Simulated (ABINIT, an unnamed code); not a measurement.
**GaP (F-43m): elastic constants by linear response**

Wanted: the second derivatives of the energy of GaP (F-43m) by strain, field and displacement.

Calculated with ABINIT 10.8.3; DFT LDA, scalar-relativistic, plane waves, PseudoDojo norm-conserving pseudopotentials.

**What experiment says.**

“Temperature dependence of the optical phonon reflection band in GaP” (2021, arxiv:2105.06662) quotes from earlier work for GaP, zinc blende (literature value (Refs. 34, 36)): static dielectric constant (static dielectric constant (paper prints symbol eps_inf but compares …) 11.147 [Literature value printed with the symbol eps_inf, but compared with the static constant …]; Raman mode (TO at Gamma) 367.3 cm⁻¹ at 300 K; infrared mode (TO at Gamma) 366.3 ± 0.3 cm⁻¹ at 300 K.

Report form: the programs' logs are mostly left out.

## Step 1: The starting structure

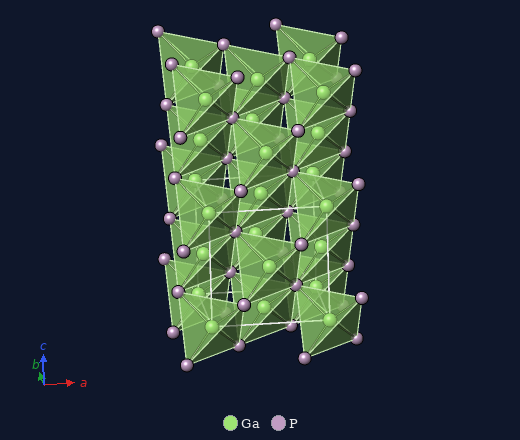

Start, viewed slightly off an axis; gallium green, phosphorus pink. 1×1×2 cells are drawn. This picture shows the conventional cell, with its axes. Some periodic images of atoms are drawn too.

Coordinates:

```cif
data_structure
_symmetry_space_group_name_H-M 'P 1'
_symmetry_Int_Tables_number 1
_cell_length_a 3.8541
_cell_length_b 3.8541
_cell_length_c 3.8541
_cell_angle_alpha 60.000
_cell_angle_beta 60.000
_cell_angle_gamma 60.000
_cell_volume 40.48
loop_
_atom_site_label
_atom_site_type_symbol
_atom_site_fract_x
_atom_site_fract_y
_atom_site_fract_z
_atom_site_occupancy
Ga1 Ga 0.00000 0.00000 0.00000 1
P2 P 0.25000 0.25000 0.25000 1
```

## Step 2: A probe with smearing

A first run with smearing and empty bands tells whether the crystal has a gap, which decides between fixed occupations and smearing later on.

File probe.abi:

```
# ground state
tolvrs 1.0d-08
prtden 1
prtwf 1

# basis, mesh and filling
ecut 44.0
ecutsm 3.0
ngkpt 6 6 6
nshiftk 1
shiftk 0.0 0.0 0.0
istwfk *1
occopt 7
tsmear 0.005
nband 15
nstep 100
diemac 9.0
prtebands 0
prtgsr 0
useylm 1

# cell and atoms
acell 7.283166076 7.283166076 7.283166076
rprim 
    -0.7071067812 0.0 0.7071067812
    0.0 0.7071067812 0.7071067812
    -0.7071067812 0.7071067812 0.0
ntypat 2
znucl 31 15
natom 2
typat 1 2
xred 
    0.0 0.0 0.0
    0.25 0.25 0.25
pp_dirpath "./pseudo"
pseudos "Ga.upf, P.upf"
```

Command:

```sh
OMP_NUM_THREADS=1 mpirun -n 4 abinit probe.abi > probe.log
```

Hardware: 4 MPI ranks of Arm Neoverse V1, shared host.

Read from the output:

* volume per atom: 20.24 Å³
* pressure: -2.885 GPa
* gap on the k-mesh: 1.498 eV

A gap of 1.5 eV opens on this mesh, so the crystal is taken as an insulator.

## Step 3: Relaxation

The harmonic expansion needs vanishing forces, and a free crystal bears no stress, so cell and atoms are brought to rest. Stress is more sensitive to the basis than forces are: the last 3 Ha under the cutoff are smoothed with ecutsm.

File relax.abi:

```
# relaxation
ionmov 2
optcell 2
dilatmx 1.08
ntime 40
tolmxf 1.0d-05
tolvrs 1.0d-14
prtwf 0
prtden 0
chksymtnons 0

# basis, mesh and filling
ecut 44.0
ecutsm 3.0
ngkpt 8 8 8
nshiftk 1
shiftk 0.0 0.0 0.0
istwfk *1
occopt 1
nband 9
nstep 100
diemac 9.0
prtebands 0
prtgsr 0
useylm 1

# cell and atoms
acell 7.283166076 7.283166076 7.283166076
rprim 
    -0.7071067812 0.0 0.7071067812
    0.0 0.7071067812 0.7071067812
    -0.7071067812 0.7071067812 0.0
ntypat 2
znucl 31 15
natom 2
typat 1 2
xred 
    0.0 0.0 0.0
    0.25 0.25 0.25
pp_dirpath "./pseudo"
pseudos "Ga.upf, P.upf"
```

Command:

```sh
OMP_NUM_THREADS=1 mpirun -n 4 abinit relax.abi > relax.log
```

Hardware: 4 MPI ranks.

Step by step:

```
step  energy less that of the first step (eV)  largest force (eV/Å)  volume (Å³)
   1                                   0.0000                0.0000        40.48
   2                                  -0.0057                0.0000        40.12
   3                                  -0.0129                0.0000        39.04
   4                                  -0.0129                0.0000        39.10
   5                                  -0.0129                0.0000        39.10
```

```
conventional cell, symmetrised  before  after  change
                         a (Å)   5.450  5.388  -1.2 %
                         b (Å)   5.450  5.388  -1.2 %
                         c (Å)   5.450  5.388  -1.2 %
              volume (Å³/atom)   20.24  19.55  -3.4 %
```

Final coordinates:

```cif
data_structure
_symmetry_space_group_name_H-M 'P 1'
_symmetry_Int_Tables_number 1
_cell_length_a 3.8096
_cell_length_b 3.8096
_cell_length_c 3.8096
_cell_angle_alpha 60.000
_cell_angle_beta 60.000
_cell_angle_gamma 60.000
_cell_volume 39.10
loop_
_atom_site_label
_atom_site_type_symbol
_atom_site_fract_x
_atom_site_fract_y
_atom_site_fract_z
_atom_site_occupancy
Ga1 Ga 0.00000 0.00000 0.00000 1
P2 P 0.25000 0.25000 0.25000 1
```

Read from the output:

```yaml
volume_per_atom: 19.55 Å³
pressure: -8.33e-6 GPa
```

The volume changes by -3.4 % in this run and stands -3.4 % from the first cell.

## Step 4: Ground state

First-order wavefunctions inherit every error of the ground state, hence the very tight tolvrs. The mesh is shifted off Γ, since shifted meshes converge sums over the zone faster. ecutsm smooths the kinetic energy at the cutoff, which the strain response needs since the basis changes with the cell.

File gs.abi:

```
# ground state
tolvrs 1.0d-16
prtden 1
prtwf 1

# basis, mesh and filling
ecut 44.0
ecutsm 3.0
ngkpt 6 6 6
nshiftk 4
shiftk 
    0.5 0.5 0.5
    0.5 0.0 0.0
    0.0 0.5 0.0
    0.0 0.0 0.5
istwfk *1
occopt 1
nband 9
nstep 100
diemac 9.0
prtebands 0
prtgsr 0
useylm 1

# cell and atoms
acell 7.199113972 7.199113972 7.199113972
rprim 
    -0.7071067812 0.0 0.7071067812
    0.0 0.7071067812 0.7071067812
    -0.7071067812 0.7071067812 0.0
ntypat 2
znucl 31 15
natom 2
typat 1 2
xred 
    0.0 0.0 0.0
    0.25 0.25 0.25
pp_dirpath "./pseudo"
pseudos "Ga.upf, P.upf"
```

Command:

```sh
OMP_NUM_THREADS=1 mpirun -n 4 abinit gs.abi > gs.log
```

Read from the output:

```
pressure : 0.004352 GPa
```

The cell stands at 0.0044 GPa, close enough for phonons.

## Step 5: The gap at rest

Empty bands on the ground state's density check that the gap assumed so far is there in this cell.

File gap.abi:

```
# empty bands on the ground state's density
iscf -2
getden_filepath "gso_DEN"
tolwfr 1.0d-12
nbdbuf 2
prtwf 0

# basis, mesh and filling
ecut 44.0
ecutsm 3.0
ngkpt 12 12 12
nshiftk 1
shiftk 0.0 0.0 0.0
istwfk *1
occopt 1
nband 13
nstep 100
diemac 9.0
prtebands 0
prtgsr 0
useylm 1

# cell and atoms
acell 7.199113972 7.199113972 7.199113972
rprim 
    -0.7071067812 0.0 0.7071067812
    0.0 0.7071067812 0.7071067812
    -0.7071067812 0.7071067812 0.0
ntypat 2
znucl 31 15
natom 2
typat 1 2
xred 
    0.0 0.0 0.0
    0.25 0.25 0.25
pp_dirpath "./pseudo"
pseudos "Ga.upf, P.upf"
```

Command:

```sh
OMP_NUM_THREADS=1 mpirun -n 4 abinit gap.abi > gap.log
```

This step gave:

| Quantity | Value |
| --- | --- |
| gap on the k-mesh | 1.393 eV |

In this cell the gap on the mesh is 1.4 eV, indirect (smallest direct 1.9 eV), so fixed occupations hold.

## Step 6: Linear response at Γ

The derivative of the wavefunctions by k comes first, since the response to a field is built on it; then the field and the displacements that symmetry doesn't supply are solved at q = 0. Strain perturbations add the elastic and piezoelectric tensors.

It reads the wavefunctions written in step 4.

File dfpt_gamma.abi:

```
ndtset 2

# common to the responses
getwfk_filepath "gso_WFK"
kptopt 2
nqpt 1
qpt 0.0 0.0 0.0
asr 0
chneut 0

# d/dk
rfelfd1 2
rfdir1 1 1 1
iscf1 -3
tolwfr1 1.0d-20

# displacements, field, strain
rfphon2 1
rfatpol2 1 2
rfdir2 1 1 1
rfelfd2 3
getddk2 1
rfstrs2 3
tolvrs2 1.0d-10
prtwf2 0

# basis, mesh and filling
ecut 44.0
ecutsm 3.0
ngkpt 6 6 6
nshiftk 4
shiftk 
    0.5 0.5 0.5
    0.5 0.0 0.0
    0.0 0.5 0.0
    0.0 0.0 0.5
istwfk *1
occopt 1
nband 9
nstep 100
diemac 9.0
prtebands 0
prtgsr 0
useylm 1

# cell and atoms
acell 7.199113972 7.199113972 7.199113972
rprim 
    -0.7071067812 0.0 0.7071067812
    0.0 0.7071067812 0.7071067812
    -0.7071067812 0.7071067812 0.0
ntypat 2
znucl 31 15
natom 2
typat 1 2
xred 
    0.0 0.0 0.0
    0.25 0.25 0.25
pp_dirpath "./pseudo"
pseudos "Ga.upf, P.upf"
```

Command:

```sh
OMP_NUM_THREADS=1 mpirun -n 4 abinit dfpt_gamma.abi > dfpt_gamma.log
```

Read from the output:

```yaml
miss_of_the_charge_sum_rule: 0.008625 e
largest_acoustic_frequency_at_the_zone_centre_before_the_sum_rule: 0.84 cm⁻¹
highest_optical_zone_centre_mode_no_lo_to_term: 365.1 cm⁻¹
lowest_optical_zone_centre_mode: 365.1 cm⁻¹
mean_high_frequency_dielectric_constant: 10.76
largest_born_charge_in_size_third_of_the_trace: 2.055 e
```

Born charge (rows field, columns displacement), before the sum rule (e), principal values of the symmetric part by kind of site:

```
atom  atoms with these values    low  middle   high   mean
 Ga1                        1   2.05    2.05   2.05   2.05
  P2                        1  -2.06   -2.06  -2.06  -2.06
```

In full for Ga1:

```
2.05 0.00 0.00
0.00 2.05 0.00
0.00 0.00 2.05
```

High-frequency dielectric tensor:

```
10.76  0.00  0.00
 0.00 10.76  0.00
 0.00  0.00 10.76
```

The acoustic modes at Γ come out as far as 0.8 cm⁻¹ from zero, where they should vanish, a small numerical error; the Born charges miss their sum rule by 0.0086 e, which is good.

## Step 7: Modes with the sum rule

anaddb reads the merged derivatives, imposes the acoustic sum rule and charge neutrality, and adds the LO-TO term along chosen directions. Relaxed-ion constants follow from the clamped ones, the internal strain and the force constants.

File anaddb.abi:

```
ddb_filepath "gamma_DDB"
output_file "anaddb.abo"
outdata_prefix "anaddb"
asr 1
chneut 1
enunit 2
eivec 1
nph1l 1
qph1l 0.0 0.0 0.0 1.0
dieflag 3
nph2l 3
qph2l 
    1.0 0.0 0.0 0.0
    0.0 0.0 1.0 0.0
    1.0 1.0 1.0 0.0
elaflag 3
instrflag 1
piezoflag 3
```

File mrgddb.in:

```
gamma_DDB
merged
2
dfpt_gammao_DS2_DDB
gso_DDB
```

Command:

```sh
mrgddb < mrgddb.in > mrgddb.log
OMP_NUM_THREADS=1 anaddb anaddb.abi > anaddb.log
```

Read from the output:

| Item | Value |
| --- | --- |
| mean static dielectric constant | 12.61 |
| highest mode moved by the LO-TO term | 395.3 cm⁻¹ |

No LO-TO term; unit eigenvectors of the mass-weighted matrix, from anaddb's displacements. Modes at Γ, with each element's share of the kinetic energy:

```
mode  frequency (cm⁻¹)  symmetry  Ga %  P %
   1               0.0  acoustic    69   31
   2               0.0  acoustic    69   31
   3               0.0  acoustic    69   31
   4             365.1        T2    31   69
   5             365.1        T2    31   69
   6             365.1        T2    31   69
```

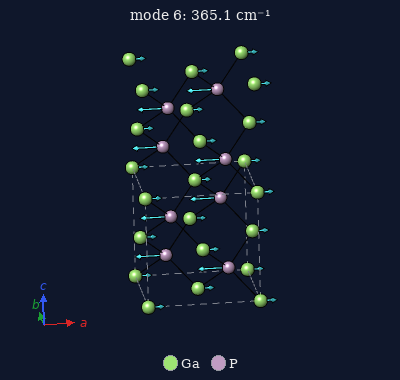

Displacement patterns of mode 6 at Γ; arrows are exaggerated. Bonds to atoms that aren't drawn are left out. 1×1×2 conventional cells are drawn. Some periodic images of atoms are drawn too.

Trace of the oscillator strength, degenerate modes summed. Lines of the infrared spectrum (strongest = 100):

```
position (cm⁻¹)  lines merged  IR intensity, relative
            365             3                     100
```

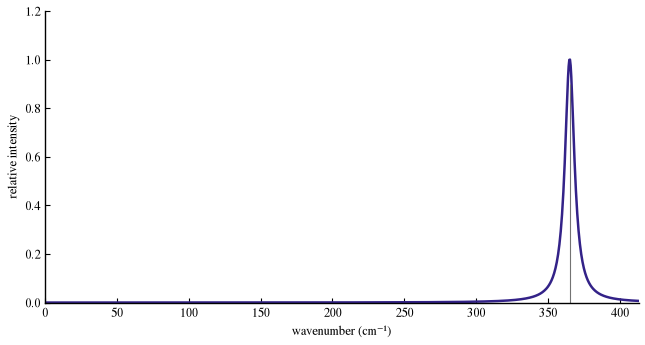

The infrared spectrum, broadened with Lorentzians of width 8 cm⁻¹; bars mark the lines.

Static dielectric tensor (ions relaxed, fixed cell):

```
12.61  0.00  0.00
 0.00 12.61  0.00
 0.00  0.00 12.61
```

C, clamped ions (GPa):

```
142.4  63.7  63.7   0.0   0.0   0.0
 63.7 142.4  63.7   0.0   0.0   0.0
 63.7  63.7 142.4   0.0   0.0   0.0
  0.0   0.0   0.0  96.3   0.0   0.0
  0.0   0.0   0.0   0.0  96.3   0.0
  0.0   0.0   0.0   0.0   0.0  96.3
```

C, relaxed ions (GPa):

```
142.4  63.7  63.7   0.0   0.0   0.0
 63.7 142.4  63.7   0.0   0.0   0.0
 63.7  63.7 142.4   0.0   0.0   0.0
  0.0   0.0   0.0  70.8   0.0   0.0
  0.0   0.0   0.0   0.0  70.8   0.0
  0.0   0.0   0.0   0.0   0.0  70.8
```

Piezoelectric e, clamped ions (C/m²). Tensor:

```
field along  xx  yy  zz      yz      xz      xy
          x   0   0   0  0.7731       0       0
          y   0   0   0       0  0.7731       0
          z   0   0   0       0       0  0.7731
```

Piezoelectric e, relaxed ions (C/m²). Tensor:

```
field along  xx  yy  zz      yz      xz      xy
          x   0   0   0  0.1268       0       0
          y   0   0   0       0  0.1268       0
          z   0   0   0       0       0  0.1268
```

The rule moves no optical mode by more than 0.1 cm⁻¹.

## Step 8: Sum rules set otherwise (asr 0)

Without the rule the raw error of the acoustic modes shows.

Changes to anaddb.abi since step 7:

```diff
@@ -3,4 +3,4 @@
 outdata_prefix "anaddb"
-asr 1
-chneut 1
+asr 0
+chneut 0
 enunit 2
```

mrgddb.in is that of step 7.

This step gave:

| Property | Result |
| --- | --- |
| mean static dielectric constant | 12.62 |

Zone-centre frequencies as printed; negative means imaginary. Modes:

```
mode  frequency (cm⁻¹)
   1              0.84
   2              0.84
   3              0.84
   4             365.1
   5             365.1
   6             365.1
```

## Step 9: Finite strains in the unnamed code

Finite strains of the cell give the same constants by another road.

This step: DFT LDA, scalar-relativistic, plane waves, PseudoDojo norm-conserving pseudopotentials (unnamed code).

File input.yaml:

```yaml
crystal:
  lattice:
    - [-2.6937989807, 0.0, 2.6937989807]
    - [0.0, 2.6937989807, 2.6937989807]
    - [-2.6937989807, 2.6937989807, 0.0]
  atoms:
    - { symbol: Ga, position: [0.0, 0.0, 0.0] }
    - { symbol: P, position: [0.25, 0.25, 0.25] }
kpoints:
  mp_grid: { grid: [12, 12, 12] }
hamiltonian:
  xc: lda
  pseudopotentials: { kind: nc, accuracy: standard }
scf:
  occupations: { method: fixed }
output:
  forces: true
  stress: true
  eigenvalues: true
basis:
  ecutwfc: 1197.301
elastic:
  mode: relaxed_ion
```

Command:

```sh
dft run input.yaml --threads 4 --pin off --max-ram 16384MiB --backend cpu --events-out ev --progress --plain --runs-dir out
```

Elapsed: 2.5 min, on 4 threads; peak memory 0.92 GiB; 9.8 min of CPU time.

This step gave:

```
pressure : 0.003793 GPa
```

The Voigt bulk modulus by finite strains is 89.96 GPa.

## Step 10: Side by side

The two runs side by side. Further quantities:

```
 quantity  ABINIT  unnamed
C11 (GPa)   142.4   142.4
C12 (GPa)   63.71   63.72
C13 (GPa)   63.71   63.72
C22 (GPa)   142.4   142.4
C23 (GPa)   63.71   63.72
C33 (GPa)   142.4   142.4
C44 (GPa)   70.83   70.83
C55 (GPa)   70.83   70.83
C66 (GPa)   70.83   70.83
```

## Step 11: Summary of results

- space group after relaxation: F-43m
- volume per atom: 19.5 Å³
- highest optical zone-centre mode (no LO-TO term): 365.1 cm⁻¹
- highest mode moved by the LO-TO term: 395.3 cm⁻¹
- mean high-frequency dielectric constant: 10.8
- largest Born charge in size (third of the trace): 2.06 e
- mean static dielectric constant: 12.6
- C11, C33, C44, C12 (relaxed ions): 142.4, 142.4, 70.83, 63.71 GPa
- imaginary optical modes at the zone centre (no q mesh in this session): none

What this shows: GaP (F-43m) has a bulk modulus of 89.95 GPa (Voigt mean, relaxed ions). Its largest piezoelectric constant is 0.13 C/m² in size. At the LDA level the optical modes of GaP (F-43m) at the zone centre (no LO-TO term) lie at 365 cm⁻¹. Along the directions run, the highest mode that the macroscopic field moves lies at 395 cm⁻¹. Lattice motion raises the mean dielectric constant from 10.76 to 12.61. Letting the ions relax under strain lowers the stiffness by up to 25 GPa. Strain response and finite strains agree within 0.0 % of the largest constant. The Born charge of Ga is 2.046 e against a formal charge of +3: moving the atom carries less polarisation than a rigid ion would, as is usual in tetrahedral, largely covalent crystals. The Lyddane-Sachs-Teller relation holds: (ωLO/ωTO)² is 1.17 and ε₀/ε∞ is 1.17. These are harmonic frequencies at zero temperature: anharmonic shifts and linewidths and thermal expansion are left out.

Computed beside measured:

```
                                       quantity  measured  LDA PseudoDojo norm-conserving, ABINIT
static dielectric constant (mean of the tensor)    11.147                         12.61 (+13.2 %)
                 Raman mode, TO at Gamma (cm⁻¹)     367.3                            365 (-0.6 %)
              infrared mode, TO at Gamma (cm⁻¹)     366.3                            365 (-0.3 %)
```

Measured values from arxiv:2105.06662 (2021).

Verdict: The static dielectric constant is off by +13.2 %: fair agreement. The Raman mode is off by -0.6 %: good agreement. The infrared mode is off by -0.3 %: good agreement. The grades are ours: good and fair within 10 and 25 % for the static dielectric constant, 3 and 7 % for the Raman mode and 3 and 7 % for the infrared mode. For static dielectric constant, Raman mode and infrared mode the calculation has a static lattice, without zero-point motion or thermal expansion (measured at up to 300 K).

[Host names and launcher messages were left out of these logs when they were recorded.]

[Logs are printed without paths, hosts, clocks, repeated set-up lines and the standing remarks that a program may print on its own settings, such as how far it seeks lower states.]

[Hosts, paths, dates, database ids (printed as entryN), source tags and the programs' standing remarks are cut or masked in the printed files.]
